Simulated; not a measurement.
**Single-point calculation of NbPd$_{3}$**

NbPd$_{3}$ (I4/mmm, 4 atoms in the cell), computed with DFT, r2SCAN, dispersion d3bj, plane waves, PAW, no spin polarisation.

The structure derives from an entry of the Crystallography Open Database.

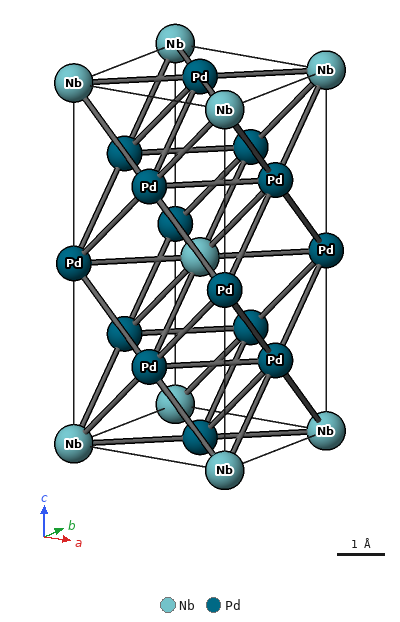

Figure 1. The structure as given in the input (ball-and-stick view of the cell 2 times as large as that of the calculation, set on its symmetry axes, seen at an oblique angle). An atom can appear more than once, as a periodic image.

## Input
```yaml
crystal:
  lattice:
    - [-1.9350004112, 1.9350004112, 3.9800008457]
    - [1.9350004112, -1.9350004112, 3.9800008457]
    - [1.9350004112, 1.9350004112, -3.9800008457]
  atoms:
    - { symbol: Nb, position: [0.0, 0.0, 0.0] }
    - { symbol: Pd, position: [0.75, 0.25, 0.5] }
    - { symbol: Pd, position: [0.25, 0.75, 0.5] }
    - { symbol: Pd, position: [0.5, 0.5, 0.0] }
basis:
  ecutwfc: 500
  ecutrho_ratio: 4
kpoints:
  mp_grid: { grid: [12, 12, 12] }
hamiltonian:
  xc: r2scan
  dispersion: d3bj
scf:
  occupations: { method: gaussian, width: 0.05 }
output:
  forces: true
  stress: true
```

Run as:
```bash
dft run input.yaml --threads 4 --pin off --max-ram 9216MiB --backend cpu --events-out ev --progress --plain --runs-dir out
```

## Output
```
Warning: the engine holds no damping parameters fitted to this dispersion correction and functional, so the run takes those fitted to r2scan beside the three-body term, which d3bj leaves out (hamiltonian.dispersion, under Limitations)
Engine: dft, aarch64-unknown-linux-gnu
Pseudopotentials: kind: paw
Pseudopotential: Nb, paw, valence charge 13, recommended cutoff 500 eV (meta_gga), Nb.paw
Pseudopotential: Pd, paw, valence charge 18, recommended cutoff 500 eV (meta_gga), Pd.paw
Functional definition: r2SCAN
  parameter k0 = 0.174
  parameter k1 = 0.065
  parameter a1 = 4.9479
  exchange = r2scan_x(k0 = k0, k1 = k1, a1 = a1)
  correlation = r2scan_c
Crystal: 4 atoms, lattice volume = 59.608 Å³
Basis set: ecut = 500 eV, 1507 PW (Γ), exchange–correlation on 144×144×144 points (64 copies of the dense FFT grid, shifted against one another)
Bands: 39, of which v1, the nominal top of the filled ones, is band 34 counted from 1 (33 counted from 0)
Symmetry: 16 space group operations
Space group: I4/mmm (ITA 139), of the structure as read, at distance tolerance 3.9e-5 Å
k-points: 163 of 1728
Non-local potential: Nb, projectors of the file, l = 0: 3, l = 1: 2, l = 2: 2, l = 3: 1
Non-local potential: Pd, projectors of the file, l = 0: 2, l = 1: 2, l = 2: 2, l = 3: 1
PAW form: soft (Blöchl's): semilocal exchange-correlation on the pseudo side does not see the compensation charge
PAW frozen core: Nb, regenerated for the run's functional (the file was generated under x = pbe(κ = 0.804, μ = 0.2195149727645171), c = pbe(β = 0.06672455060314922))
PAW frozen core: Pd, regenerated for the run's functional (the file was generated under x = pbe(κ = 0.804, μ = 0.2195149727645171), c = pbe(β = 0.06672455060314922))
PAW one-centre angular grid: Nb, 590 points (default); XC on 160 Gauss nodes
PAW one-centre angular grid: Pd, 590 points (default); XC on 160 Gauss nodes
Initial density: superposition of atomic densities (neutral atoms: chi_scale 0, normalization atom), corrected by the library's trained network
Initial wavefunctions: pseudopotential atomic-orbital guess
Functional: x = r2scan, c = r2scan; τ floored in thin density (d = 2e-4 eV/Å³)
SCF iter   1: F=—  HF=-25523.976288 eV  |F-HF|=—  |Δ(HF+E_count)|=         —  Δρ=2.23e-2  dr2=4.86e-1  dr2_τ=7.05e-2  ethr=1.77e-3  ⟨swp⟩=5.7  Hψ=23011  notcnv=0
preconditioner: auto → Kerker (q_TF=auto, 2.782 Å⁻¹)  [metal: Δε(μ)=0.016 eV  Ē_g=5.815 eV  σ=0.050 eV  W_gap=0.17  n_scr=14 (ndim 8)  ℏωp=28.5 eV  f_vac=0.000  D(μ)=2.12/eV (n_scr^D=14)]
SCF iter   2: F=—  HF=-25523.961399 eV  |F-HF|=—  |Δ(HF+E_count)|=   1.49e-2  Δρ=9.08e-3  dr2=1.88e-2  dr2_τ=1.87e-2  ethr=7.25e-4  ⟨swp⟩=2.0  Hψ=8384  notcnv=0  defer=177
SCF iter   3: F=—  HF=-25523.962757 eV  |F-HF|=—  |Δ(HF+E_count)|=   1.36e-3  Δρ=4.26e-3  dr2=6.01e-3  dr2_τ=2.59e-4  ethr=2.81e-5  ⟨swp⟩=2.1  Hψ=9995  notcnv=0  defer=177
SCF iter   4: F=—  HF=-25523.962613 eV  |F-HF|=—  |Δ(HF+E_count)|=   1.45e-4  Δρ=1.98e-3  dr2=1.24e-3  dr2_τ=6.35e-5  ethr=8.97e-6  ⟨swp⟩=1.3  Hψ=6235  notcnv=0  defer=177
SCF iter   5: F=—  HF=-25523.962599 eV  |F-HF|=—  |Δ(HF+E_count)|=   1.34e-5  Δρ=5.99e-4  dr2=1.38e-4  dr2_τ=1.76e-5  ethr=1.84e-6  ⟨swp⟩=2.3  Hψ=9617  notcnv=0  defer=177
SCF iter   6: F=—  HF=-25523.962605 eV  |F-HF|=—  |Δ(HF+E_count)|=   5.44e-6  Δρ=1.19e-4  dr2=9.01e-6  dr2_τ=4.65e-7  ethr=2.06e-7  ⟨swp⟩=2.5  Hψ=10665  notcnv=0  defer=177
SCF iter   7: F=—  HF=-25523.962607 eV  |F-HF|=—  |Δ(HF+E_count)|=   2.51e-6  Δρ=2.20e-5  dr2=2.42e-7  dr2_τ=1.20e-8  ethr=1.35e-8  ⟨swp⟩=2.0  Hψ=11101  notcnv=0  defer=177
SCF iter   8: F=-25523.962607 eV  HF=-25523.962607 eV  |F-HF|=2.86e-8  |Δ(HF+E_count)|=   3.09e-7  Δρ=7.53e-6  dr2=2.98e-8  dr2_τ=8.12e-10  ethr=1.49e-10  ⟨swp⟩=4.0  Hψ=20733  notcnv=0
SCF 1 converged in 8 iterations: F = -25523.962607 eV  dr2 = 2.98e-8
  greatest PAW one-centre occupation: 1.003 electrons in one spin orbital (limit 2), on the Pd atom at site 3 (counted from 0), in its partial waves of l = 0
```

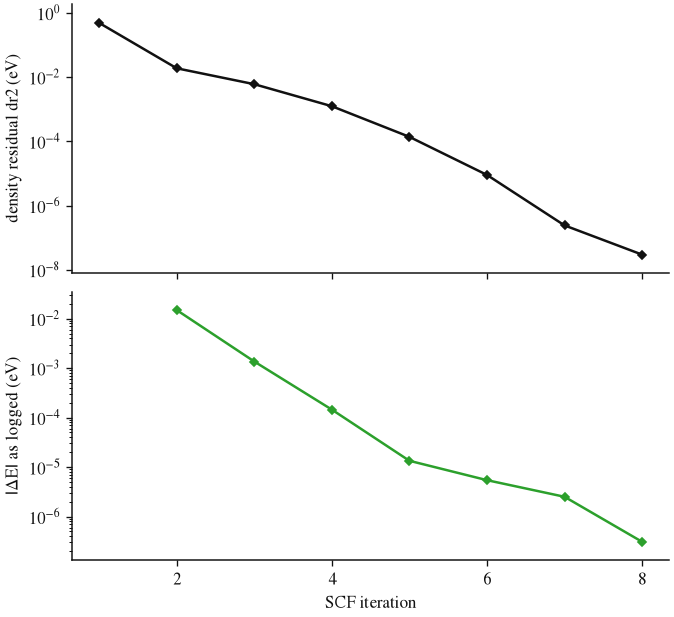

Figure 2. Convergence of the self-consistent field: density residual dr2 and size of the energy change against the SCF iteration. The residual falls at every step.

```
SCF converged after 8 iterations
Free energy (F): -25523.962607 eV
Harris-Foulkes:  -25523.962607 eV  (|F-HF|=2.86e-8)
Internal energy: -25523.960093 eV  (E = F + TS)
E sigma→0 (E₀):  -25523.961350 eV
Entropy (-TS):   -0.002514 eV (-0.629 meV/atom)
Fermi energy:    20.920461 eV
--- Per-component energies (eV) ---
  E_band       = -499.230147
  E_kinetic    = 1941.477488
  E_local      = -6030.984440  (includes V_loc(G=0)·N_el)
  E_nonlocal   = 765.955569
  E_hartree    = 2422.877978
  E_xc         = -653.811397
  E_vxc        = -940.098081  (∫ρ·V_xc dr)
  E_paw        = -14404.144549  (= ΣΔE_a)
  E_vpaw       = -1148.418058  (= ΣTr[D̂ρ^β])
  E_aug_tail   = 0.000328  (compensation charges beyond the density's cutoff)
  E_vtau       = 67.076009  (kinetic-family band-sum trace: ∫τ·v_τ [+ j·A + Jᵃ·Aᵃ] dr)
  E_ewald      = -9562.428997
  E_disp       = -1.353383  (pairwise vdW)
  E_core_change = -1.548690  (= ΣΔE_core)
  E_smearing   = -0.002514  (= −TS)
  E_closure    = 0.000000  (closes the sum)
  Σ components = -25523.962607   (vs F -25523.962607, Δ=0.00e0)
--- Forces (eV/Å), atoms counted from 1 ---
  atom   1  Nb    -0.00000000     0.00000000     0.00000000
  atom   2  Pd     0.00000000     0.00000000     0.00000000
  atom   3  Pd     0.00000000    -0.00000000     0.00000000
  atom   4  Pd    -0.00000000    -0.00000000     0.00000000
  max |Σ_I F_I| component: 2.78e-17 eV/Å
--- Stress (GPa, compression-positive) ---
        1.827584      -0.000000       0.000000
       -0.000000       1.827584       0.000000
       -0.000000      -0.000000       1.897531
  P = ⅓ Tr σ = 1.8509 GPa (18.509 kbar)
```

## Key numbers

```csv
quantity,value
outcome,converged
space group (tolerance 0.01 Å),I4/mmm (139)
electrons treated,67
free energy,−25523.9626 eV
Fermi energy,20.920 eV
pressure,1.85 GPa
largest force (length of the vector),under 0.001 eV/Å
hardware,"4 threads of Arm Neoverse V2, 24 GiB of memory available, shared host"
wall time,11 s (CPU time 43 s)
peak memory,0.8 GiB
```

## Notes

Settings chosen away from the usual ones: hamiltonian.xc = "r2scan", hamiltonian.dispersion = "d3bj". Notes on the run: the dispersion correction has no parameters fitted for this combination and takes those fitted for r2SCAN with other terms.
